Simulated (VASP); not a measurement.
# Band structures of ZnSe and CdSe

ZnSe and CdSe in one structure type (F4̄3m), both from an LDA calculation by VASP. They differ in one element alone, Zn and Cd, which stand in one column of the periodic table. Each panel has its zero at its own valence-band top.

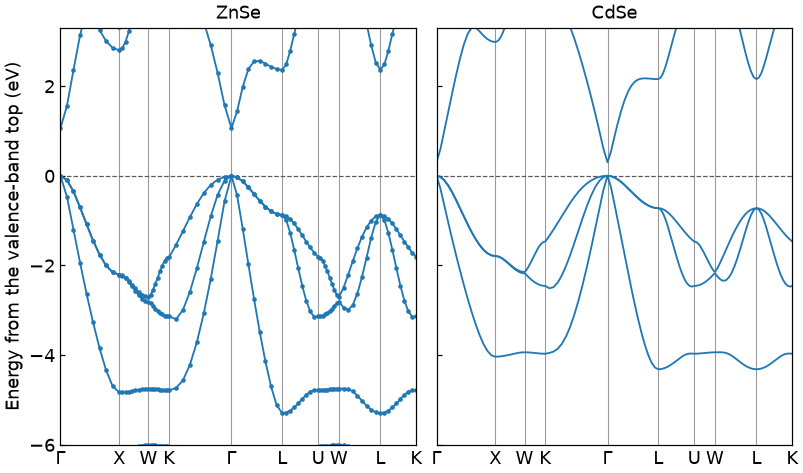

```
compound  a (Å)  gap on the path (eV)    kind  valence top  conduction bottom
    ZnSe   5.67                  1.06  direct            Γ                  Γ
    CdSe   6.14                  0.30  direct            Γ                  Γ
```

From ZnSe to CdSe the gap falls, from 1.06 to 0.30 eV. Both gaps are direct on this path. Spin–orbit coupling is left out, which matters most for the heaviest of them.

Measured cost of the runs behind these results (VASP, SCF and bands, LDA, 2 atoms), on shared hosts:

| formula | k-mesh | cutoff | hardware | wall time |
| --- | --- | --- | --- | --- |
| ZnSe | 6×6×6 | 350 eV | 4 MPI ranks of Intel Xeon 6975P-C (Granite Rapids) | 3.2 s |
| CdSe | 7×7×7 | 400 eV | 2 MPI ranks of AMD EPYC 7R43 (Zen 3) | 39 s |
